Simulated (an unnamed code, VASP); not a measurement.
# LiMoO2: VASP beside the unnamed code

One calculation is typed for both programs; each brings its own data sets and cutoff. How far apart do they land?

Method: plane waves, with VASP 6.6.1 beside it; single point at LDA, in the unnamed code.

## 1. Set-up

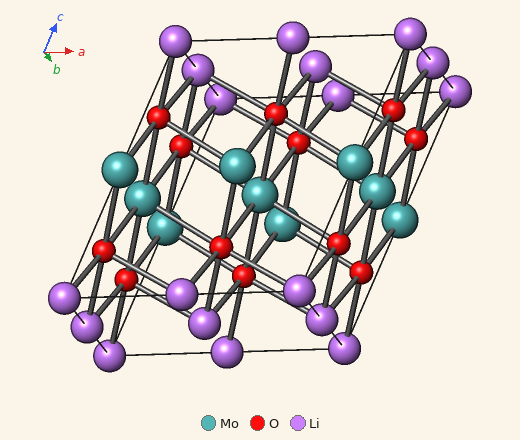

Start, viewed from a free direction; molybdenum teal, oxygen red, lithium purple. Some periodic images of atoms are drawn too.

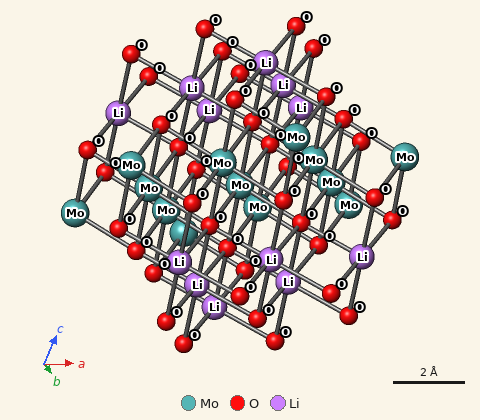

The atoms within 5 Å of the centre.

## 2. VASP: single point, LDA

A single point gives forces, pressure and levels at one fixed geometry, so differences don't come from the geometry; what else differs is listed under the comparison.

Lines of VASP's logs that name or quote its potential files are left out.

Contents of INCAR:

```
SYSTEM = LiMoO2
PREC = Accurate
ENCUT = 500
EDIFF = 1E-05
NELM = 100
ISMEAR = 0
SIGMA = 0.05
LREAL = .FALSE.
ALGO = Normal
GGA = CA
NBANDS = 74
LWAVE = .FALSE.
LCHARG = .FALSE.
KPAR = 2
NCORE = 4
ICORELEVEL = 1
```

Contents of POSCAR:

```
LiMoO2
1.0
    5.5385403152      0.0000000000      0.0000000000
    2.7692701576     -4.7965166130      0.0000000000
    2.7692701576      1.5988388710     -5.3498341490
Mo Mo O Li
1 3 8 4
Direct
    0.0000000000      0.5000000000      0.0000000000
    0.0000000000      0.0000000000      0.0000000000
    0.5000000000      0.5000000000      0.0000000000
    0.5000000000      0.0000000000      0.0000000000
    0.5072135800      0.7463932100      0.7391796300
    0.5072135800      0.2463932100      0.7391796300
    0.0072135800      0.7463932100      0.7391796300
    0.0072135800      0.2463932100      0.7391796300
    0.4927864200      0.2536067900      0.2608203700
    0.4927864200      0.7536067900      0.2608203700
    0.9927864200      0.2536067900      0.2608203700
    0.9927864200      0.7536067900      0.2608203700
    0.0000000000      0.0000000000      0.5000000000
    0.0000000000      0.5000000000      0.5000000000
    0.5000000000      0.0000000000      0.5000000000
    0.5000000000      0.5000000000      0.5000000000
```

Contents of KPOINTS:

```
Automatic mesh
0
Gamma
3 3 2
0 0 0
```

The projector-augmented-wave data sets are Mo_sv, Mo_sv, O and Li_sv (PBE family, release 64).

Command:

```
mpirun -np 8 vasp_std
```

Numbers of over 12 decimals in the logs are rounded to 6 here.

The program printed:

```text
[banner, memory and clock lines left out]
running    8 mpi-ranks, on    1 nodes
 distrk:  each k-point on    4 cores,    2 groups
 distr:  one band on    4 cores,    1 groups

 POSCAR found type information on POSCAR MoMoO Li
 POSCAR found :  4 types and      16 ions
|                                                                             |
|               ----> ADVICE to this user running VASP <----                  |
|                                                                             |
|     You enforced a specific xc type in the INCAR file but a different       |
|     [... a line on the potential file left out ...]
|     I HOPE YOU KNOW WHAT YOU ARE DOING!                                     |
|                                                                             |

 LDA part: xc-table for (Slater(with rela. corr.)+CA(PZ))
 , standard interpolation
|                                                                             |
|           W    W    AA    RRRRR   N    N  II  N    N   GGGG   !!!           |
|           W    W   A  A   R    R  NN   N  II  NN   N  G    G  !!!           |
|           W    W  A    A  R    R  N N  N  II  N N  N  G       !!!           |
|           W WW W  AAAAAA  RRRRR   N  N N  II  N  N N  G  GGG   !            |
|           WW  WW  A    A  R   R   N   NN  II  N   NN  G    G                |
|           W    W  A    A  R    R  N    N  II  N    N   GGGG   !!!           |
|                                                                             |
|     Your reciprocal lattice and k-lattice belong to different lattice       |
|     classes:                                                                |
|                                                                             |
|        The reciprocal lattice is rhombohedral (trigonal),                   |
|        whereas your k-lattice is base-centered monoclinic.                  |
|                                                                             |
|     Results are often still useful ...                                      |
|                                                                             |

 POSCAR, INCAR and KPOINTS ok, starting setup
 FFT: planning ... GRIDC
 FFT: planning ... GRID_SOFT
 FFT: planning ... GRID
 WAVECAR not read
 entering main loop
       N       E                     dE             d eps       ncg     rms          rms(c)
DAV:   1     0.124089262142E+04    0.12409E+04   -0.64477E+04  1184   0.166E+03
DAV:   2    -0.649352182426E+02   -0.13058E+04   -0.12555E+04  1320   0.499E+02
DAV:   3    -0.149476065612E+03   -0.84541E+02   -0.83253E+02  1446   0.125E+02
DAV:   4    -0.155691247909E+03   -0.62152E+01   -0.61898E+01  2040   0.223E+01
DAV:   5    -0.156021945995E+03   -0.33070E+00   -0.33048E+00  1592   0.419E+00    0.650E+01
DAV:   6    -0.136633036042E+03    0.19389E+02   -0.90514E+01  1316   0.433E+01    0.168E+01
DAV:   7    -0.135491130155E+03    0.11419E+01   -0.10518E+01  1352   0.160E+01    0.168E+01
DAV:   8    -0.135225960634E+03    0.26517E+00   -0.25821E+00  1306   0.837E+00    0.411E+00
DAV:   9    -0.135105692754E+03    0.12027E+00   -0.21989E-01  1520   0.253E+00    0.144E+00
DAV:  10    -0.135087740513E+03    0.17952E-01   -0.11479E-01  1416   0.162E+00    0.725E-01
DAV:  11    -0.135087614059E+03    0.12645E-03   -0.14163E-02  1564   0.496E-01    0.305E-01
DAV:  12    -0.135087660941E+03   -0.46882E-04   -0.22806E-03  1302   0.269E-01    0.187E-01
DAV:  13    -0.135087445332E+03    0.21561E-03   -0.79216E-04  1394   0.150E-01    0.363E-02
DAV:  14    -0.135087431441E+03    0.13891E-04   -0.47994E-05  1260   0.317E-02    0.931E-03
DAV:  15    -0.135087431001E+03    0.43962E-06   -0.37811E-06   630   0.922E-03
   1 F= -.13508743E+03 E0= -.13507937E+03  d E =-.161275E-01
```

Hardware: 8 MPI ranks of Intel Xeon 6975P-C (Granite Rapids), shared host.

OUTCAR, selected parts (step 2):

```text
ion  position               nearest neighbor table
   1  0.000  0.500  0.000-   6 2.12  10 2.12  12 2.12   8 2.12   7 2.12  11 2.12   3 2.77   3 2.77
                             4 2.77   2 2.77   4 2.77   2 2.77
   2  0.000  0.000  0.000-   5 2.12   9 2.12  11 2.12   7 2.12  12 2.12   8 2.12   4 2.77   4 2.77
                             3 2.77   3 2.77   1 2.77   1 2.77
   3  0.500  0.500  0.000-   8 2.12  12 2.12  10 2.12   6 2.12   5 2.12   9 2.12   1 2.77   1 2.77
                             4 2.77   4 2.77   2 2.77   2 2.77
   4  0.500  0.000  0.000-   7 2.12  11 2.12   9 2.12   5 2.12  10 2.12   6 2.12   2 2.77   2 2.77
                             3 2.77   1 2.77   3 2.77   1 2.77
   5  0.507  0.746  0.739-  14 2.05  16 2.05  15 2.05   2 2.12   4 2.12   3 2.12
   6  0.507  0.246  0.739-  13 2.05  15 2.05  16 2.05   1 2.12   3 2.12   4 2.12
   7  0.007  0.746  0.739-  14 2.05  16 2.05  13 2.05   4 2.12   2 2.12   1 2.12
   8  0.007  0.246  0.739-  13 2.05  15 2.05  14 2.05   3 2.12   1 2.12   2 2.12
   9  0.493  0.254  0.261-  14 2.05  16 2.05  15 2.05   2 2.12   4 2.12   3 2.12
  10  0.493  0.754  0.261-  13 2.05  15 2.05  16 2.05   1 2.12   3 2.12   4 2.12
  11  0.993  0.254  0.261-  14 2.05  16 2.05  13 2.05   4 2.12   2 2.12   1 2.12
  12  0.993  0.754  0.261-  13 2.05  15 2.05  14 2.05   3 2.12   1 2.12   2 2.12
  13  0.000  0.000  0.500-   6 2.05   8 2.05  10 2.05  12 2.05  11 2.05   7 2.05
  14  0.000  0.500  0.500-   5 2.05   7 2.05   9 2.05  11 2.05   8 2.05  12 2.05
  15  0.500  0.000  0.500-   6 2.05   8 2.05  10 2.05  12 2.05   5 2.05   9 2.05
  16  0.500  0.500  0.500-   5 2.05   7 2.05   9 2.05  11 2.05  10 2.05   6 2.05

  LATTYP: Found a trigonal (rhomboedric) cell.
 ALAT       =     6.2326453744
 COS(alpha) =     0.6051648461

 Subroutine GETGRP returns: Found 12 space group operations
 (whereof  4 operations were pure point group operations)

The static configuration has the point symmetry C_2h.
 The point group associated with its full space group is D_3d.

 Found      8 irreducible k-points:

   k-points           NKPTS =      8   k-points in BZ     NKDIM =      8   number of bands    NBANDS=     74

   dimension x,y,z NGX =    40 NGY =   40 NGZ =   48
   dimension x,y,z NGXF=    80 NGYF=   80 NGZF=   96

   ENCUT  =  500.0 eV  36.75 Ry    6.06 a.u.  10.10 10.10 11.36*2*pi/ulx,y,z

   NELECT =     116.0000    total number of electrons

 k-points in reciprocal lattice and weights: Automatic mesh
   0.00000000  0.00000000  0.00000000       0.056
   0.33333333  0.00000000  0.00000000       0.111
   0.00000000  0.33333333 -0.00000000       0.222
  -0.33333333  0.33333333  0.00000000       0.111
   0.00000000  0.00000000  0.50000000       0.056
   0.33333333  0.00000000  0.50000000       0.111
   0.00000000  0.33333333  0.50000000       0.222
  -0.33333333  0.33333333  0.50000000       0.111

 the core state eigenenergies are
   1-  1s -19808.4119  2s  -2788.5841  2p  -2491.5831  3s   -465.7099  3p   -368.4161
       3d   -210.2463
   2-  1s -19808.4121  2s  -2788.5842  2p  -2491.5833  3s   -465.7100  3p   -368.4162
       3d   -210.2464
   3-  1s -19808.4121  2s  -2788.5842  2p  -2491.5833  3s   -465.7100  3p   -368.4162
       3d   -210.2464
   4-  1s -19808.4121  2s  -2788.5842  2p  -2491.5833  3s   -465.7100  3p   -368.4162
       3d   -210.2464
   5-  1s   -498.2895
   6-  1s   -498.2894
   7-  1s   -498.2894
   8-  1s   -498.2894
   9-  1s   -498.2895
  10-  1s   -498.2894
  11-  1s   -498.2894
  12-  1s   -498.2894
  13-
  14-
  15-
  16-

 E-fermi :   8.7895

 k-point     1 :       0.0000    0.0000    0.0000
  band No.  band energies     occupation
    ...
     54       5.7693      2.00000
     55       5.7693      2.00000
     56       6.8194      2.00000
     57       8.1278      2.00000
     58       8.1278      2.00000
     59      11.3884      0.00000
     60      11.3884      0.00000
     61      11.4297      0.00000
     62      11.4297      0.00000
     63      11.4297      0.00000
    ...

 k-point     2 :       0.3333    0.0000    0.0000
  band No.  band energies     occupation
    ...
     53       5.9897      2.00000
     54       6.9929      2.00000
     55       7.0235      2.00000
     56       7.0235      2.00000
     57       8.2364      2.00000
     58       8.8317      0.23268
     59       9.3393      0.00000
     60       9.3393      0.00000
     61       9.8538      0.00000
     62      10.3313      0.00000
    ...

 k-point     3 :       0.0000    0.3333   -0.0000
  band No.  band energies     occupation
    ...
     54       6.9213      2.00000
     55       6.9213      2.00000
     56       7.0660      2.00000
     57       8.0104      2.00000
     58       8.7932      0.91694
     59       9.3117      0.00000
     60       9.3117      0.00000
     61       9.6253      0.00000
     62      10.3349      0.00000
     63      11.2881      0.00000
    ...

  Total       -7.9914474     -7.9914474     -7.3731372      0.0000000      0.0000000      0.0000000
  in kB      -90.0895537    -90.0895537    -83.1191901      0.0000000      0.0000000      0.0000000
  external PRESSURE =     -87.7660992 kB  Pullay stress =       0.0000000 kB

  energy-cutoff  :      500.00
  volume of cell :      142.12
      direct lattice vectors                 reciprocal lattice vectors
     5.538540315  0.000000000  0.000000000     0.180552987  0.104242316  0.124614455
     2.769270158 -4.796516613  0.000000000     0.000000000 -0.208484632 -0.062307227
     2.769270158  1.598838871 -5.349834149     0.000000000  0.000000000 -0.186921682

 POSITION                                       TOTAL-FORCE (eV/Angst)
 -----------------------------------------------------------------------------------
      1.38464     -2.39826      0.00000         0.000000      0.000000      0.000000
      0.00000      0.00000      0.00000         0.000000      0.000000      0.000000
      4.15391     -2.39826      0.00000         0.000000     -0.000000      0.000000
      2.76927      0.00000      0.00000         0.000000      0.000000      0.000000
      6.92318     -2.39826     -3.95449        -0.000000      0.000000     -0.359418
      5.53854      0.00000     -3.95449        -0.000001     -0.000001     -0.359399
      4.15391     -2.39826     -3.95449         0.000000      0.000002     -0.359399
      2.76927      0.00000     -3.95449         0.000001     -0.000001     -0.359399
      4.15391     -0.79942     -1.39535         0.000000     -0.000000      0.359418
      5.53854     -3.19768     -1.39535         0.000001      0.000001      0.359399
      6.92318     -0.79942     -1.39535         0.000000     -0.000002      0.359399
      8.30781     -3.19768     -1.39535        -0.000001      0.000001      0.359399
      1.38464      0.79942     -2.67492         0.000000      0.000000      0.000000
      2.76927     -1.59884     -2.67492         0.000000      0.000000      0.000000
      4.15391      0.79942     -2.67492         0.000000      0.000000      0.000000
      5.53854     -1.59884     -2.67492         0.000000      0.000000      0.000000
 -----------------------------------------------------------------------------------
    total drift:                                0.000000     -0.000000      0.000000

  FREE ENERGIE OF THE ION-ELECTRON SYSTEM (eV)
  ---------------------------------------------------
  free  energy   TOTEN  =      -135.0874310014 eV

  energy  without entropy=     -135.0713034720  energy(sigma->0) =     -135.07936724

[... 3 further parts left out ...]
```

The run ends at a pressure of -8.78 GPa, with forces up to 0.36 eV/Å.

(Continued in part 2 of 2.)

[Lines on the potential files, build, host, timing and source positions are cut from VASP's logs without a mark.]

[Logs are printed without paths, hosts, clocks, repeated set-up lines and the standing remarks that a program may print on its own settings, such as how far it seeks lower states.]

[Hosts, paths, dates, database ids (printed as entryN), source tags and the programs' standing remarks are cut or masked in the printed files.]
